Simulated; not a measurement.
# Cd: what the functional changes, part 2 of 2

Aim: hold the geometry of Cd and change the functional (LDA, PBEsol, r²SCAN), with LAPW and PAW, to see how pressure and electronic structure move. Some runs scale the volume too.

Several functionals; a database cell (COD). Earlier steps stand in the parts before.

### Step 7. PBEsol, PAW, volume × 1.04

input.yaml

```yaml
crystal:
  lattice:
    - [3.0180726944, 0.0, 0.0]
    - [-1.5090363471, 2.6137276237, 0.0]
    - [0.0, 0.0, 5.6915749249]
  atoms:
    - { symbol: Cd, position: [0.3333333333, 0.6666666667, 0.25] }
    - { symbol: Cd, position: [0.6666666667, 0.3333333333, 0.75] }
kpoints:
  mp_grid: { grid: [14, 14, 7] }
scf:
  occupations: { method: fermi_dirac, width: 0.05 }
hamiltonian:
  xc: pbesol
  pseudopotentials: { kind: paw }
output:
  forces: true
  stress: true
  eigenvalues: true
  efg: { contact_densities: true }
```

Output, shortened:

```text
Cd: output.efg is read without spin–orbit coupling, which moves field gradients at and beside such atoms by some per cent and up to a factor of two; PAW files take it under magnetization.noncollinear and magnetization.spin_orbit
[...]
Pseudopotentials: kind: paw
Pseudopotential: Cd, paw, valence charge 20, recommended cutoff 420 eV (normal)
Functional definition: PBEsol
[...]
Crystal: 2 atoms, lattice volume = 44.898 Å³
Basis set: ecut = 420 eV, 847 PW (Γ), exchange–correlation on 48×48×80 points (8 copies of the dense FFT grid, shifted against one another)
Bands: 24, of which v1, the nominal top of the filled ones, is band 20 counted from 1 (19 counted from 0)
Symmetry: 24 space group operations
Space group: P63/mmc (ITA 194), of the structure as read, at distance tolerance 3.6e-5 Å
k-points: 96 of 1372
[...]
Free energy (F): -16368.083250 eV
[...]
E sigma→0 (E₀):  -16368.080057 eV
Entropy (-TS):   -0.006386 eV (-3.193 meV/atom)
Fermi energy:    13.811455 eV
[...]
--- Forces (eV/Å), atoms counted from 1 ---
  atom   1  Cd     0.00000000     0.00000000     0.00000000
  atom   2  Cd     0.00000000    -0.00000000     0.00000000
[...]
--- Stress (GPa, compression-positive) ---
       -3.465936      -0.000000      -0.000000
        0.000000      -3.465936       0.000000
       -0.000000       0.000000      -2.850907
  P = ⅓ Tr σ = -3.2609 GPa (-32.609 kbar)
--- PAW observables at the nuclei: V_zz in 10²¹ V/m², potentials from the cell's mean, atoms counted from 1 ---
  atom   1  Cd V_zz =    +6.995838   η = 0.0000   by run symmetry: allowed
            electrostatic potential = -7709.410822 V   contact ρ = 1034418.286623 e/Å³
  atom   2  Cd V_zz =    +6.995838   η = 0.0000   by run symmetry: allowed
            electrostatic potential = -7709.410822 V   contact ρ = 1034418.286623 e/Å³
--- Band table (eV; the first three rows and the last of 96) ---
[... band rows left out ...]
[...]
```

It took 4.5 s on 1 thread, shared host.

In short: pressure -3.26 GPa; no gap; Vzz Cd1 7.00 (η = 0.00) (10²¹ V/m²).

### Step 8. r²SCAN, LAPW

input.yaml

```yaml
crystal:
  lattice:
    - [2.9788725081, 0.0, 0.0]
    - [-1.489436254, 2.5797792666, 0.0]
    - [0.0, 0.0, 5.61765]
  atoms:
    - { symbol: Cd, position: [0.3333333333, 0.6666666667, 0.25] }
    - { symbol: Cd, position: [0.6666666667, 0.3333333333, 0.75] }
kpoints:
  mp_grid: { grid: [14, 14, 7] }
  band_path:
    path:
      - [0.0, 0.0, 0.0]
      - [0.5, 0.0, 0.0]
      - [0.3333333333, 0.3333333333, 0.0]
      - [0.0, 0.0, 0.0]
      - [0.0, 0.0, 0.5]
      - [0.5, 0.0, 0.5]
      - [0.3333333333, 0.3333333333, 0.5]
      - [0.0, 0.0, 0.5]
      - [0.5, 0.0, 0.5]
    npoints: 5
scf:
  occupations: { method: fermi_dirac, width: 0.05 }
hamiltonian:
  xc: r2scan
  pseudopotentials: { kind: all_electron, lapw: { basis_error: 0.00025 } }
output:
  forces: true
  stress: true
  eigenvalues: true
```

Output, shortened:

```text
LAPW: plane waves up to 8.233 Å⁻¹, error target 2.5e-4 eV per atom; small_component_spin mean_spin; Cd in spheres of 1.489 Å, 20 of its electrons in bands, Dirac shells []
[...]
[... 2 set-up lines as earlier in the session ...]
Functional definition: r2SCAN
[...]
Crystal: 2 atoms, lattice volume = 43.171 Å³
Basis set: ecut = 258.23391781070046 eV, 399 PW (Γ), exchange–correlation at level 3
Bands: 24, of which v1, the nominal top of the filled ones, is band 20 counted from 1 (19 counted from 0)
[... 2 set-up lines as earlier in the session ...]
k-points: 96 of 1372
[...]
SCF iter   1: F=—  HF=-304513.837739 eV  |F-HF|=—  |Δ(HF+E_count)|=         —  Δρ=1.21e-2  dr2=4.78e-2  dr2_τ=8.13e-2  ethr=1.19e-4  ⟨swp⟩=3.0  Hψ=15871  notcnv=0
[...]
the search or the solves at the SCF's close seem to have found levels that the self-consistency loop had missed (the run counts 1). By its estimate they hold under 1e-12 electrons; where the run keeps them, the occupations were computed again with them
NSCF: frozen V_eff on 41 k-points
SCF converged after 8 iterations
Free energy (F): -304513.889661 eV
[...]
E sigma→0 (E₀):  -304513.886805 eV
Entropy (-TS):   -0.005712 eV (-2.856 meV/atom)
Fermi energy:    15.828063 eV
[...]
--- Forces (eV/Å), atoms counted from 1 ---
  atom   1  Cd    -0.00000000    -0.00000000     0.00000000
  atom   2  Cd     0.00000000     0.00000000    -0.00000000
[...]
--- Stress (GPa, compression-positive) ---
        0.589369       0.000000       0.000000
        0.000000       0.589369       0.000000
        0.000000       0.000000       0.742268
  P = ⅓ Tr σ = 0.6403 GPa (6.403 kbar)
--- Band table (eV; the first three rows and the last of 96) ---
[... band rows left out ...]
[...]
```

Wall time 15 s (1 thread, shared host).

Result: pressure 0.64 GPa; no gap.

### Step 9. r²SCAN, PAW

Changes to input.yaml since step 8:

```diff
@@ -26,3 +26,3 @@
   xc: r2scan
-  pseudopotentials: { kind: all_electron, lapw: { basis_error: 0.00025 } }
+  pseudopotentials: { kind: paw }
 output:
@@ -31 +31,2 @@
   eigenvalues: true
+  efg: { contact_densities: true }
```

Output, shortened:

```text
Cd: output.efg is read without spin–orbit coupling, which moves field gradients at and beside such atoms by some per cent and up to a factor of two; PAW files take it under magnetization.noncollinear and magnetization.spin_orbit
[...]
[... 1 set-up line as earlier in the session ...]
Pseudopotential: Cd, paw, valence charge 20, recommended cutoff 500 eV (meta_gga)
[... 1 set-up line as earlier in the session ...]
[...]
Crystal: 2 atoms, lattice volume = 43.171 Å³
Basis set: ecut = 500 eV, 1113 PW (Γ), exchange–correlation on 96×96×180 points (64 copies of the dense FFT grid, shifted against one another)
Bands: 24, of which v1, the nominal top of the filled ones, is band 20 counted from 1 (19 counted from 0)
[... 2 set-up lines as earlier in the session ...]
k-points: 96 of 1372
[...]
Free energy (F): -16536.348609 eV
[...]
E sigma→0 (E₀):  -16536.345756 eV
Entropy (-TS):   -0.005706 eV (-2.853 meV/atom)
Fermi energy:    14.693462 eV
[...]
--- Forces (eV/Å), atoms counted from 1 ---
  atom   1  Cd    -0.00000000    -0.00000000     0.00000000
  atom   2  Cd     0.00000000     0.00000000    -0.00000000
[...]
--- Stress (GPa, compression-positive) ---
        0.557346       0.000000       0.000000
        0.000000       0.557346       0.000000
        0.000000       0.000000       0.743215
  P = ⅓ Tr σ = 0.6193 GPa (6.193 kbar)
--- PAW observables at the nuclei: V_zz in 10²¹ V/m², potentials from the cell's mean, atoms counted from 1 ---
  atom   1  Cd V_zz =    +9.335905   η = 0.0000   by run symmetry: allowed
            electrostatic potential = -7710.147630 V   contact ρ = 1035264.212974 e/Å³
  atom   2  Cd V_zz =    +9.335905   η = 0.0000   by run symmetry: allowed
            electrostatic potential = -7710.147630 V   contact ρ = 1035264.212974 e/Å³
--- Band table (eV; the first three rows and the last of 96) ---
[... band rows left out ...]
[...]
```

It took 6.6 s on 1 thread, shared host.

Read from it: pressure 0.62 GPa; no gap; Vzz Cd1 9.34 (η = 0.00) (10²¹ V/m²).

### Step 10. r²SCAN, LAPW, volume × 1.04

input.yaml

```yaml
crystal:
  lattice:
    - [3.0180726944, 0.0, 0.0]
    - [-1.5090363471, 2.6137276237, 0.0]
    - [0.0, 0.0, 5.6915749249]
  atoms:
    - { symbol: Cd, position: [0.3333333333, 0.6666666667, 0.25] }
    - { symbol: Cd, position: [0.6666666667, 0.3333333333, 0.75] }
kpoints:
  mp_grid: { grid: [14, 14, 7] }
scf:
  occupations: { method: fermi_dirac, width: 0.05 }
hamiltonian:
  xc: r2scan
  pseudopotentials: { kind: all_electron, lapw: { basis_error: 0.00025 } }
output:
  forces: true
  stress: true
  eigenvalues: true
```

Output, shortened:

```text
LAPW: plane waves up to 8.108 Å⁻¹, error target 2.5e-4 eV per atom; small_component_spin mean_spin; Cd in spheres of 1.509 Å, 20 of its electrons in bands, Dirac shells []
[...]
[... 3 set-up lines as earlier in the session ...]
[...]
Crystal: 2 atoms, lattice volume = 44.898 Å³
Basis set: ecut = 250.46933395259973 eV, 399 PW (Γ), exchange–correlation at level 3
Bands: 24, of which v1, the nominal top of the filled ones, is band 20 counted from 1 (19 counted from 0)
[... 2 set-up lines as earlier in the session ...]
k-points: 96 of 1372
[...]
SCF iter   1: F=—  HF=-304513.823223 eV  |F-HF|=—  |Δ(HF+E_count)|=         —  Δρ=1.13e-2  dr2=4.50e-2  dr2_τ=7.13e-2  ethr=1.12e-4  ⟨swp⟩=3.1  Hψ=15899  notcnv=0
[...]
the search or the solves at the SCF's close seem to have found levels that the self-consistency loop had missed (the run counts 1). By its estimate they hold under 1e-12 electrons; where the run keeps them, the occupations were computed again with them
SCF converged after 8 iterations
Free energy (F): -304513.884581 eV
[...]
E sigma→0 (E₀):  -304513.881673 eV
Entropy (-TS):   -0.005815 eV (-2.907 meV/atom)
Fermi energy:    15.067371 eV
[...]
--- Forces (eV/Å), atoms counted from 1 ---
  atom   1  Cd     0.00000000     0.00000000     0.00000000
  atom   2  Cd     0.00000000    -0.00000000    -0.00000000
[...]
--- Stress (GPa, compression-positive) ---
       -1.863705       0.000000      -0.000000
        0.000000      -1.863705       0.000000
       -0.000000       0.000000      -0.729115
  P = ⅓ Tr σ = -1.4855 GPa (-14.855 kbar)
--- Band table (eV; the first three rows and the last of 96) ---
[... band rows left out ...]
[...]
```

It took 16 s on 1 thread, shared host.

Read from it: pressure -1.49 GPa; no gap.

### Step 11. r²SCAN, PAW, volume × 1.04

Changes to input.yaml since step 10:

```diff
@@ -14,3 +14,3 @@
   xc: r2scan
-  pseudopotentials: { kind: all_electron, lapw: { basis_error: 0.00025 } }
+  pseudopotentials: { kind: paw }
 output:
@@ -19 +19,2 @@
   eigenvalues: true
+  efg: { contact_densities: true }
```

Output, shortened:

```text
Cd: output.efg is read without spin–orbit coupling, which moves field gradients at and beside such atoms by some per cent and up to a factor of two; PAW files take it under magnetization.noncollinear and magnetization.spin_orbit
[...]
[... 3 set-up lines as earlier in the session ...]
[...]
Crystal: 2 atoms, lattice volume = 44.898 Å³
Basis set: ecut = 500 eV, 1161 PW (Γ), exchange–correlation on 96×96×180 points (64 copies of the dense FFT grid, shifted against one another)
Bands: 24, of which v1, the nominal top of the filled ones, is band 20 counted from 1 (19 counted from 0)
[... 2 set-up lines as earlier in the session ...]
k-points: 96 of 1372
[...]
Free energy (F): -16536.343335 eV
[...]
E sigma→0 (E₀):  -16536.340427 eV
Entropy (-TS):   -0.005817 eV (-2.908 meV/atom)
Fermi energy:    13.975979 eV
[...]
--- Forces (eV/Å), atoms counted from 1 ---
  atom   1  Cd     0.00000000     0.00000000     0.00000000
  atom   2  Cd    -0.00000000     0.00000000     0.00000000
[...]
--- Stress (GPa, compression-positive) ---
       -1.888720      -0.000000      -0.000000
       -0.000000      -1.888720       0.000000
       -0.000000       0.000000      -0.726432
  P = ⅓ Tr σ = -1.5013 GPa (-15.013 kbar)
--- PAW observables at the nuclei: V_zz in 10²¹ V/m², potentials from the cell's mean, atoms counted from 1 ---
  atom   1  Cd V_zz =    +8.797987   η = 0.0000   by run symmetry: allowed
            electrostatic potential = -7709.434486 V   contact ρ = 1035264.401452 e/Å³
  atom   2  Cd V_zz =    +8.797987   η = 0.0000   by run symmetry: allowed
            electrostatic potential = -7709.434486 V   contact ρ = 1035264.401452 e/Å³
--- Band table (eV; the first three rows and the last of 96) ---
[... band rows left out ...]
[...]
```

Wall time 6.1 s (1 thread, shared host).

Read from it: pressure -1.50 GPa; no gap; Vzz Cd1 8.80 (η = 0.00) (10²¹ V/m²).

### Step 12. Comparison

| run | pressure (GPa) | Vzz Cd1 (10²¹ V/m²) | SCF cycles, all passes |
| --- | --- | --- | --- |
| LDA, LAPW | -4.28 | – | 8 |
| LDA, PAW | -4.28 | 7.42 | 6 |
| PBEsol, LAPW | -1.45 | – | 8 |
| PBEsol, PAW | -1.44 | 7.50 | 6 |
| PBEsol, LAPW, volume × 1.04 | -3.27 | – | 8 |
| PBEsol, PAW, volume × 1.04 | -3.26 | 7.00 | 6 |
| r²SCAN, LAPW | 0.64 | – | 8 |
| r²SCAN, PAW | 0.62 | 9.34 | 8 |
| r²SCAN, LAPW, volume × 1.04 | -1.49 | – | 8 |
| r²SCAN, PAW, volume × 1.04 | -1.50 | 8.80 | 7 |

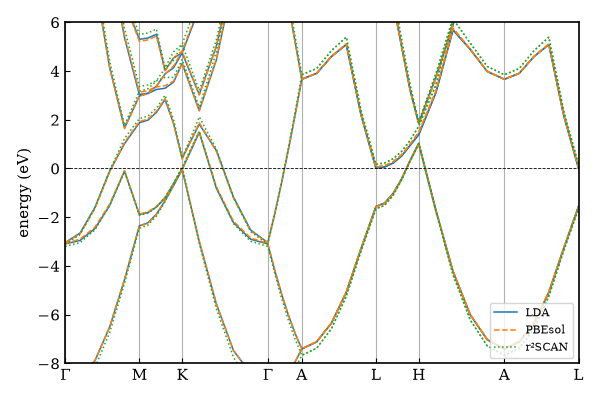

Bands of 3 runs (LDA; PBEsol; r²SCAN) drawn together, counted from each run's Fermi level.

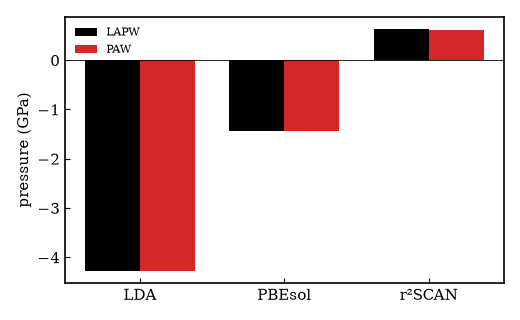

Pressure at the given cell by functional.

### Step 13. Results

This closing draws on all 2 parts.

```
                             quantity      value
                 pressure, LDA (LAPW)  -4.28 GPa
              pressure, PBEsol (LAPW)  -1.45 GPa
              pressure, r²SCAN (LAPW)   0.64 GPa
pressure, PBEsol, LAPW, volume × 1.04  -3.27 GPa
pressure, r²SCAN, LAPW, volume × 1.04  -1.49 GPa
```

**Reading.** LAPW pressures run LDA (-4.3 GPa) < PBEsol (-1.4 GPa) < r²SCAN (0.6 GPa); a lower pressure means a smaller equilibrium volume. A straight line through the two r²SCAN volumes puts zero pressure near 21.85 Å³/atom. Over the pairs set side by side here (LDA, PBEsol, PBEsol, r²SCAN, r²SCAN), PAW stays within 0.02 GPa of LAPW.
